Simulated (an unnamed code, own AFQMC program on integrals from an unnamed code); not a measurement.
# AlN (singlet): AFQMC on the coupled-cluster ladder at distance Al1–N2 = 5.549 Å, 6-31G

Aim: compute AlN (singlet) with auxiliary-field quantum Monte Carlo on the same integrals as coupled cluster, and set the energies side by side.

Method: 6-31G, frozen cores; program: unnamed code, Gaussian basis, and an in-house AFQMC program on its integrals; all values are calculated.

To be run: Full CI; CCSD(T) on RHF; Full CI in the symmetry of the determinant; PBE (unrestricted); Full CI; CCSDT(Q) on RHF; r2SCAN (unrestricted); PBE0 (unrestricted); B3LYP (unrestricted); wB97M-V (unrestricted); B2PLYP (unrestricted); Phaseless AFQMC, CISD trial on RHF; Phaseless AFQMC, single-determinant trial on RHF; UHF; CCSD(T) on UHF; Full CI; Full CI (triplet); CCSDT(Q) on UHF; CCSDTQ on UHF; Phaseless AFQMC, single-determinant trial on UHF; Free-projection AFQMC, first-order trial on UHF; Phaseless AFQMC, single-determinant trial on UHF.

11 further runs of the same task are left out: 1 for a known fault of the program, 10 that didn't finish.

**1. The geometry**

The geometry derives from a PBE0/def2-TZVP stationary point (not a proven minimum). One bond is set to the value named and the two fragments are kept rigid.

2 atoms, charge 0, spin multiplicity 1.

Atoms are counted from 1 here; the program's logs count them from 0.

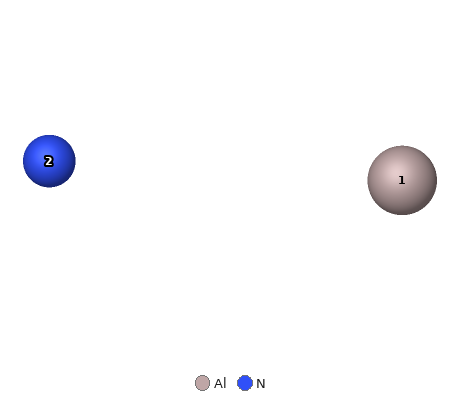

The structure; aluminium light grey, nitrogen blue; atoms are numbered from 1 in the order of the file.

**2. Full CI**

in.yaml reads:

```yaml
crystal:
  periodic: [false, false, false]
  atoms:
    - {symbol: Al, position_ang: [0.000000, 0.000000, 0.000000]}
    - {symbol: N, position_ang: [0.000000, 0.000000, 5.549000]}
basis:
  gaussian: {orbitals: 6-31G}
correlation: {method: fci, electrons: outside_noble_gas}
```

On the command line:

```console
$ dft run in.yaml --threads 1 --pin off --events-out ev --progress --plain --max-ram 16896MiB --backend cuda --devices 0, --max-vram 18GiB
```

The program printed (excerpt; [...] marks lines left out):

```text
Functional definition: HF
  name "HF"
  cite "Fock, Z. Phys. 61, 126 (1930) doi:10.1007/BF01340294"
  parent pbe
[...]
426 factors; integrals over basis functions are off by at most 9.6e-8 eV
[...]
mean field -8053.37013631 eV, -295.9558937391 hartree, gradient 1.4e-6 eV, S^2 0.000000; 21 other end points of the search recorded, 0 dependent functions left out; unrestricted orbitals would lower it
[...]
determinant -8053.37013631 eV, -295.9558937391 hartree, with singles and doubles -8058.31565044 eV, -296.1376380310 hartree
determinant -8052.99305109 eV, -295.9420361128 hartree, with singles and doubles -8057.99445277 eV, -296.1258342346 hartree
[...]
determinant -8052.88058400 eV, -295.9379030234 hartree, with singles and doubles -8059.53410841 eV, -296.1824155358 hartree
unrestricted determinant -8059.08684799 eV, -296.1659790185 hartree, S^2 1.9997
6 core orbitals not correlated: weight in the atoms' cores, before any rotation towards them, 1.000 or more for the frozen orbitals, at most 0.000 for the correlated occupied ones
reference -8053.37013631 eV, -295.9558937391 hartree; 4, 4 occupied and 12, 12 virtual orbitals, 426 factors
state -8059.99116375 eV, -296.1992120095 hartree
6 core orbitals not correlated: weight in the atoms' cores, before any rotation towards them, 1.000 or more for the frozen orbitals, at most 0.000 for the correlated occupied ones
state -8059.99120269 eV, -296.1992134406 hartree
Total energy: -8059.99120269 eV, -296.1992134406 hartree
```

Run time: 10 s. Hardware: 1 × NVIDIA H100 80GB HBM3 with 1 thread of AMD EPYC 7R13 (Zen 3), shared host.

From the report: 827,648 determinants, symmetry A2.

**3. CCSD(T) on RHF**

in.yaml, as its differences from that of step 2:

```diff
@@ -7,2 +7,3 @@
   gaussian: {orbitals: 6-31G}
-correlation: {method: fci, electrons: outside_noble_gas}
+magnetization: {spin_polarized: false}
+correlation: {method: ccsd_t, electrons: outside_noble_gas, hamiltonian_folder: ham}
```

Launched as before.

The program printed (excerpt; [...] marks lines left out):

```text
Functional definition: HF
  name "HF"
  cite "Fock, Z. Phys. 61, 126 (1930) doi:10.1007/BF01340294"
  parent pbe
[...]
270 factors; integrals over basis functions are off by at most 1.8e-4 eV
[...]
mean field -8053.37015299 eV, -295.9558943521 hartree, gradient 2.9e-6 eV, S^2 0.000000; 23 other end points of the search recorded, 0 dependent functions left out; unrestricted orbitals would lower it
[...]
reference -8052.88059403 eV, -295.9379033922 hartree; 4, 4 occupied and 12, 12 virtual orbitals, 270 factors
second order -4.84352587 eV of doubles, -0.00000000 eV of singles
cycle   1  -3.53251068 eV  change   -8.6e-1 eV  update   1.7e-1
[...]
cycle  44  -6.65348417 eV  change    8.8e-6 eV  update   2.5e-6
perturbative correction -3.89436340 eV, -0.1431152151 hartree
WARN: the results are in doubt because among natural orbitals the method converges to other amplitudes
Total energy: -8063.42844160 eV, -296.3255296407 hartree
In doubt: among natural orbitals the method converges to other amplitudes
```

Wall time 3.5 s (1 × NVIDIA H100 80GB HBM3 with 1 thread of AMD EPYC 7R13 (Zen 3), shared host).

From the report: correlation -10.5478 eV; T1 0.263; largest double amplitude 1.57. The program marks this result as in doubt; its last lines say why.

This run also writes the integrals to the folder ham.

**4. Full CI in the symmetry of the determinant**

in.yaml reads:

```yaml
crystal:
  periodic: [false, false, false]
  atoms:
    - {symbol: Al, position_ang: [0.000000, 0.000000, 0.000000]}
    - {symbol: N, position_ang: [0.000000, 0.000000, 5.549000]}
basis:
  gaussian: {orbitals: 6-31G, occupation: {up: {"A1": 7, "B1": 2, "B2": 1}, down: {"A1": 7, "B1": 2, "B2": 1}}}
correlation: {method: fci, electrons: outside_noble_gas}
```

The command is unchanged.

The program printed (excerpt; [...] marks lines left out):

```text
Functional definition: HF
  name "HF"
  cite "Fock, Z. Phys. 61, 126 (1930) doi:10.1007/BF01340294"
  parent pbe
[...]
426 factors; integrals over basis functions are off by at most 9.6e-8 eV
[...]
mean field -8053.37013631 eV, -295.9558937391 hartree, gradient 1.9e-6 eV, S^2 0.000000; 0 other end points of the search recorded, 0 dependent functions left out; unrestricted orbitals would lower it
[...]
unrestricted determinant -8059.08683919 eV, -296.1659786949 hartree, S^2 1.9998
6 core orbitals not correlated: weight in the atoms' cores, before any rotation towards them, 1.000 or more for the frozen orbitals, at most 0.000 for the correlated occupied ones
reference -8053.37013631 eV, -295.9558937391 hartree; 4, 4 occupied and 12, 12 virtual orbitals, 426 factors
state -8059.99116374 eV, -296.1992120091 hartree
Total energy: -8059.99116374 eV, -296.1992120091 hartree
```

Wall time 1.8 s (1 × NVIDIA H100 80GB HBM3 with 1 thread of AMD EPYC 7R13 (Zen 3), shared host).

From the report: 828,944 determinants, symmetry A1.

**5. PBE (unrestricted)**

in.yaml reads:

```yaml
crystal:
  periodic: [false, false, false]
  atoms:
    - {symbol: Al, position_ang: [0.000000, 0.000000, 0.000000]}
    - {symbol: N, position_ang: [0.000000, 0.000000, 5.549000]}
basis:
  gaussian: {orbitals: 6-31G}
magnetization: {spin_polarized: true, initial_magnetization: 0}
hamiltonian: {xc: {name: PBE}}
output: {orbitals: {seedname: orbitals}}
```

On the command line:

```console
$ dft run in.yaml --threads 1 --pin off --events-out ev --progress --plain --max-ram 5632MiB --backend cpu
```

The program printed (excerpt; [...] marks lines left out):

```text
Functional definition: PBE
  name "PBE"
  cite "Perdew, Burke & Ernzerhof, Phys. Rev. Lett. 77, 3865 (1996) doi:10.1103/PhysRevLett.77.3865"
  parent pbe
[...]
270 factors; integrals over basis functions are off by at most 1.8e-4 eV
[...]
mean field -8072.97472418 eV, -296.6763490547 hartree, gradient 2.7e-6 eV, S^2 1.842078; 23 other end points of the search recorded, 0 dependent functions left out
reference -8072.97475738 eV, -296.6763502749 hartree; 10, 10 occupied and 12, 12 virtual orbitals, 270 factors
Total energy: -8072.97475738 eV, -296.6763502749 hartree
```

It took 8.5 s on 1 thread of AMD EPYC 7R13 (Zen 3), shared host.

From the report: ⟨S²⟩ of the determinant 1.842 (pure singlet: 0.00). The determinant is far from a pure spin state, so its energy mixes those of several spin states (harmless only where they are near-degenerate, as at dissociation).

**6. Full CI**

in.yaml reads:

```yaml
hamiltonian:
  integrals:
    folder: ../ham
correlation: {method: fci}
```

On the command line:

```console
$ dft run in.yaml --threads 1 --pin off --events-out ev --progress --plain --max-ram 16896MiB --backend cuda --devices 0, --max-vram 18GiB
```

The program printed:

```text
Functional definition: HF
  name "HF"
  cite "Fock, Z. Phys. 61, 126 (1930) doi:10.1007/BF01340294"
  parent pbe
  exchange = exact_x
  correlation = 0
reference -8052.88059403 eV, -295.9379033922 hartree; 4, 4 occupied and 12, 12 virtual orbitals, 270 factors
state -8059.99120376 eV, -296.1992134800 hartree
Total energy: -8059.99120376 eV, -296.1992134800 hartree
```

It took 6 s on 1 × NVIDIA H100 80GB HBM3 with 1 thread of AMD EPYC 7R13 (Zen 3), shared host.

From the report: 827,648 determinants.

**7. CCSDT(Q) on RHF**

in.yaml reads:

```yaml
crystal:
  periodic: [false, false, false]
  atoms:
    - {symbol: Al, position_ang: [0.000000, 0.000000, 0.000000]}
    - {symbol: N, position_ang: [0.000000, 0.000000, 5.549000]}
basis:
  gaussian: {orbitals: 6-31G}
magnetization: {spin_polarized: false}
correlation: {method: ccsdt_q, electrons: outside_noble_gas}
```

Launched as before.

The program printed (excerpt; [...] marks lines left out):

```text
Functional definition: HF
  name "HF"
  cite "Fock, Z. Phys. 61, 126 (1930) doi:10.1007/BF01340294"
  parent pbe
[...]
426 factors; integrals over basis functions are off by at most 9.6e-8 eV
[...]
mean field -8053.37013631 eV, -295.9558937391 hartree, gradient 1.4e-6 eV, S^2 0.000000; 24 other end points of the search recorded, 0 dependent functions left out; unrestricted orbitals would lower it
[...]
second order -4.84359016 eV of doubles, -0.00000000 eV of singles
cycle   1  -3.53252484 eV  change   -8.6e-1 eV  update   1.8e-1
[...]
cycle  97  -7.14588209 eV  change   -1.6e-7 eV  update   2.0e-7
perturbative correction -0.13713975 eV, -0.0050397929 hartree
WARN: the results are in doubt because among natural orbitals full CI differs from the method by +0.516 eV
Total energy: -8060.16360583 eV, -296.2055491393 hartree
In doubt: among natural orbitals full CI differs from the method by +0.516 eV
```

Wall time 4.2 s (1 × NVIDIA H100 80GB HBM3 with 1 thread of AMD EPYC 7R13 (Zen 3), shared host).

From the report: correlation -7.2830 eV; T1 0.285; largest double amplitude 1.75. The program marks this result as in doubt; its last lines say why.

**8. r2SCAN (unrestricted)**

in.yaml, as its differences from that of step 7:

```diff
@@ -7,3 +7,3 @@
   gaussian: {orbitals: 6-31G}
-magnetization: {spin_polarized: false}
-correlation: {method: ccsdt_q, electrons: outside_noble_gas}
+magnetization: {spin_polarized: true, initial_magnetization: 0}
+hamiltonian: {xc: {name: r2SCAN}}
```

On the command line:

```console
$ dft run in.yaml --threads 1 --pin off --events-out ev --progress --plain --max-ram 5632MiB --backend cpu
```

The program printed (excerpt; [...] marks lines left out):

```text
Functional definition: r2SCAN
  name "r2SCAN"
  cite "Furness, Kaplan, Ning, Perdew & Sun, J. Phys. Chem. Lett. 11, 8208 (2020) doi:10.1021/acs.jpclett.0c02405"
  cite "Furness, Kaplan, Ning, Perdew & Sun, J. Phys. Chem. Lett. 11, 9248 (2020) doi:10.1021/acs.jpclett.0c03077"
  parent r2scan
[...]
270 factors; integrals over basis functions are off by at most 1.8e-4 eV
[...]
mean field -8076.85332743 eV, -296.8188850954 hartree, gradient 7.4e-6 eV, S^2 1.909619; 16 other end points of the search recorded, 0 dependent functions left out
reference -8076.85334112 eV, -296.8188855982 hartree; 10, 10 occupied and 12, 12 virtual orbitals, 270 factors
Total energy: -8076.85334112 eV, -296.8188855982 hartree
```

It took 15 s on 1 thread of AMD EPYC 7R13 (Zen 3), shared host.

From the report: ⟨S²⟩ of the determinant 1.910 (pure singlet: 0.00). The determinant is far from a pure spin state, so its energy mixes those of several spin states (harmless only where they are near-degenerate, as at dissociation).

**9. PBE0 (unrestricted)**

in.yaml, as its differences from that of step 8:

```diff
@@ -8,2 +8,3 @@
 magnetization: {spin_polarized: true, initial_magnetization: 0}
-hamiltonian: {xc: {name: r2SCAN}}
+hamiltonian: {xc: {name: PBE0}}
+output: {orbitals: {seedname: orbitals}}
```

Same command.

The program printed (excerpt; [...] marks lines left out):

```text
Functional definition: PBE0
  name "PBE0"
  cite "Adamo & Barone, J. Chem. Phys. 110, 6158 (1999) doi:10.1063/1.478522"
  cite "Perdew, Burke & Ernzerhof, Phys. Rev. Lett. 77, 3865 (1996) doi:10.1103/PhysRevLett.77.3865"
  parent pbe
[...]
270 factors; integrals over basis functions are off by at most 1.8e-4 eV
[...]
mean field -8073.74057447 eV, -296.7044935340 hartree, gradient 8.2e-6 eV, S^2 1.976266; 25 other end points of the search recorded, 0 dependent functions left out
reference -8073.74059886 eV, -296.7044944301 hartree; 10, 10 occupied and 12, 12 virtual orbitals, 270 factors
Total energy: -8073.74059886 eV, -296.7044944301 hartree
```

It took 8 s on 1 thread of AMD EPYC 7R13 (Zen 3), shared host.

From the report: ⟨S²⟩ of the determinant 1.976 (pure singlet: 0.00). The determinant is far from a pure spin state, so its energy mixes those of several spin states (harmless only where they are near-degenerate, as at dissociation).

**10. B3LYP (unrestricted)**

in.yaml, as its differences from that of step 9:

```diff
@@ -8,3 +8,2 @@
 magnetization: {spin_polarized: true, initial_magnetization: 0}
-hamiltonian: {xc: {name: PBE0}}
-output: {orbitals: {seedname: orbitals}}
+hamiltonian: {xc: {name: B3LYP}}
```

Same command.

The program printed (excerpt; [...] marks lines left out):

```text
Functional definition: B3LYP
  name "B3LYP"
  cite "Stephens, Devlin, Chabalowski & Frisch, J. Phys. Chem. 98, 11623 (1994) doi:10.1021/j100096a001"
  cite "Becke, Phys. Rev. A 38, 3098 (1988) doi:10.1103/PhysRevA.38.3098"
  cite "Lee, Yang & Parr, Phys. Rev. B 37, 785 (1988) doi:10.1103/PhysRevB.37.785"
  cite "Vosko, Wilk & Nusair, Can. J. Phys. 58, 1200 (1980) doi:10.1139/p80-159"
[...]
270 factors; integrals over basis functions are off by at most 1.8e-4 eV
[...]
mean field -8079.20866573 eV, -296.9054421812 hartree, gradient 6.8e-6 eV, S^2 1.931253; 30 other end points of the search recorded, 0 dependent functions left out
reference -8079.20887188 eV, -296.9054497571 hartree; 10, 10 occupied and 12, 12 virtual orbitals, 270 factors
Total energy: -8079.20887188 eV, -296.9054497571 hartree
```

Run time: 12 s. Hardware: 1 thread of AMD EPYC 7R13 (Zen 3), shared host.

From the report: ⟨S²⟩ of the determinant 1.931 (pure singlet: 0.00). The determinant is far from a pure spin state, so its energy mixes those of several spin states (harmless only where they are near-degenerate, as at dissociation).

**11. wB97M-V (unrestricted)**

in.yaml, as its differences from that of step 10:

```diff
@@ -8,2 +8,3 @@
 magnetization: {spin_polarized: true, initial_magnetization: 0}
-hamiltonian: {xc: {name: B3LYP}}
+hamiltonian: {xc: {name: wB97M-V}}
+output: {orbitals: {seedname: orbitals}}
```

Same command.

The program printed (excerpt; [...] marks lines left out):

```text
Functional definition: wB97M-V
  name "wB97M-V"
  cite "Mardirossian & Head-Gordon, J. Chem. Phys. 144, 214110 (2016) doi:10.1063/1.4952647"
  cite "Becke, J. Chem. Phys. 107, 8554 (1997) doi:10.1063/1.475007"
  cite "Vydrov & Van Voorhis, J. Chem. Phys. 133, 244103 (2010) doi:10.1063/1.3521275"
  # Of w^i u^j: cxij and so on, Table III.
[...]
  gx(w, u) = 1 - cx + cx01*u + cx10*w
[...]
270 factors; integrals over basis functions are off by at most 1.8e-4 eV
108 factors; integrals over basis functions are off by at most 4.0e-6 eV
[...]
mean field -8077.46050368 eV, -296.8411984110 hartree, gradient 3.7e-6 eV, S^2 1.995316; 13 other end points of the search recorded, 0 dependent functions left out
reference -8077.46053734 eV, -296.8411996477 hartree; 10, 10 occupied and 12, 12 virtual orbitals, 270 factors
Total energy: -8077.46053734 eV, -296.8411996477 hartree
```

Wall time 42 s (1 thread of AMD EPYC 7R13 (Zen 3), shared host).

From the report: ⟨S²⟩ of the determinant 1.995 (pure singlet: 0.00). The determinant is far from a pure spin state, so its energy mixes those of several spin states (harmless only where they are near-degenerate, as at dissociation).

**12. B2PLYP (unrestricted)**

in.yaml, as its differences from that of step 11:

```diff
@@ -8,3 +8,3 @@
 magnetization: {spin_polarized: true, initial_magnetization: 0}
-hamiltonian: {xc: {name: wB97M-V}}
-output: {orbitals: {seedname: orbitals}}
+hamiltonian: {xc: {name: B2PLYP}}
+correlation: {electrons: outside_noble_gas}
```

The command is unchanged.

The program printed (excerpt; [...] marks lines left out):

```text
Functional definition: B2PLYP
  name "B2PLYP"
  cite "Grimme, J. Chem. Phys. 124, 034108 (2006) doi:10.1063/1.2148954"
  cite "Becke, Phys. Rev. A 38, 3098 (1988) doi:10.1103/PhysRevA.38.3098"
  cite "Lee, Yang & Parr, Phys. Rev. B 37, 785 (1988) doi:10.1103/PhysRevB.37.785"
[...]
270 factors; integrals over basis functions are off by at most 1.8e-4 eV
[...]
mean field -8073.14500058 eV, -296.6826065973 hartree, gradient 2.6e-10 eV, S^2 1.997116; 15 other end points of the search recorded, 0 dependent functions left out
6 core orbitals not correlated: weight in the atoms' cores, before any rotation towards them, 1.000 or more for the frozen orbitals, at most 0.000 for the correlated occupied ones
reference -8073.14512967 eV, -296.6826113411 hartree; 4, 4 occupied and 12, 12 virtual orbitals, 270 factors
second order -1.66466150 eV of doubles, -0.00000000 eV of singles
Total energy: -8073.59458827 eV, -296.6991286401 hartree
```

It took 11 s on 1 thread of AMD EPYC 7R13 (Zen 3), shared host.

From the report: ⟨S²⟩ of the determinant 1.997 (pure singlet: 0.00). The determinant is far from a pure spin state, so its energy mixes those of several spin states (harmless only where they are near-degenerate, as at dissociation).

**13. Phaseless AFQMC, CISD trial on RHF**

It reads the integrals that the CCSD(T) run on this determinant wrote.

On the command line:

```console
$ afqmc ham --method phaseless --trial cisd --walkers 4000 --populations 20 --least-time 60 --time-step 0.005 --steps-per-block 50 --equilibration-blocks 40 --max-blocks 4000 --target-error 0.00034 --factor-cut 1e-05 --seed 7046 --release-times 0.24,0.51,0.99,1.62,2.4 --release-step 0.03 --release-every 3 --taylor-order 6
```

The program printed:

```text
orbitals 16  electrons 4 4  factors 65 of 270
reference energy -295.93790339 Eh
Error: the cluster equations did not converge
```

Hardware: 1 × NVIDIA H100 80GB HBM3 with 2 threads of AMD EPYC 7R13 (Zen 3), shared host.

No energy. The run doesn't count as converged. Caveats: other amplitudes.

**14. Phaseless AFQMC, single-determinant trial on RHF**

It reads the integrals that the CCSD(T) run on this determinant wrote.

On the command line:

```console
$ afqmc ham --method phaseless --trial hf --walkers 4000 --populations 20 --least-time 40 --time-step 0.005 --steps-per-block 20 --equilibration-blocks 160 --max-blocks 4000 --target-error 0.0017000000000000001 --factor-cut 1e-05 --seed 4993 --taylor-order 6
```

The program printed:

```text
orbitals 16  electrons 4 4  factors 65 of 270
reference energy -295.93790339 Eh
energy of the start -295.937903 Eh
 block  time / (1/Eh)  mean weight  energy / Eh
     1     0.100  1.0006  -295.958447
     2     0.200  1.0006  -295.974515
     3     0.300  1.0006  -295.987906
     4     0.400  1.0008  -296.000594
     5     0.500  1.0006  -296.009863
     6     0.600  1.0007  -296.018218
     7     0.700  1.0005  -296.025927
     8     0.800  1.0005  -296.032862
     9     0.900  1.0004  -296.040442
    10     1.000  1.0003  -296.044303
    13     1.300  1.0002  -296.054788
    19     1.900  1.0000  -296.077496
    25     2.500  0.9999  -296.084201
    31     3.100  0.9999  -296.093819
    37     3.700  1.0000  -296.102463
    43     4.300  1.0000  -296.105675
    49     4.900  1.0002  -296.116494
    55     5.500  1.0000  -296.125095
    61     6.100  0.9994  -296.117059
    67     6.700  0.9998  -296.121536
    73     7.300  0.9997  -296.114281
    79     7.900  1.0003  -296.106596
    85     8.500  1.0000  -296.116527
    91     9.100  1.0000  -296.107339
    97     9.700  0.9998  -296.113678
   103    10.300  1.0000  -296.108334
   109    10.900  0.9998  -296.103499
   115    11.500  1.0001  -296.105797
   121    12.100  0.9999  -296.107916
   127    12.700  1.0001  -296.118630
   133    13.300  1.0001  -296.118044
   139    13.900  1.0000  -296.118375
   145    14.500  1.0002  -296.115581
   151    15.100  0.9998  -296.114078
   157    15.700  0.9996  -296.106774
   163    16.300  0.9998  -296.119311
   169    16.900  1.0001  -296.126296
   175    17.500  0.9999  -296.114271
   181    18.100  1.0003  -296.118572
   187    18.700  0.9993  -296.113346
   193    19.300  1.0001  -296.122842
   199    19.900  1.0006  -296.120645
   205    20.500  1.0003  -296.115515
   211    21.100  0.9997  -296.116389
   217    21.700  1.0002  -296.114192
   223    22.300  1.0002  -296.128735
   229    22.900  1.0000  -296.114910
   235    23.500  1.0004  -296.117024
   241    24.100  0.9997  -296.117447
   247    24.700  0.9997  -296.113905
error from the spread of 20 populations
energy -296.119478 +/- 0.001663 Eh
```

Energy -8057.8215 ± 0.0452 eV. Caveats: constraint bias not in the error; other amplitudes.

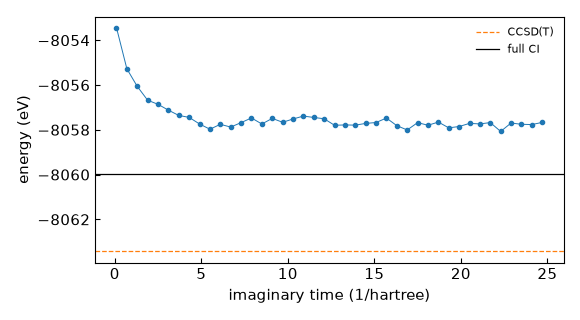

Block energies along the walk.

(Continued in part 2 of 2.)
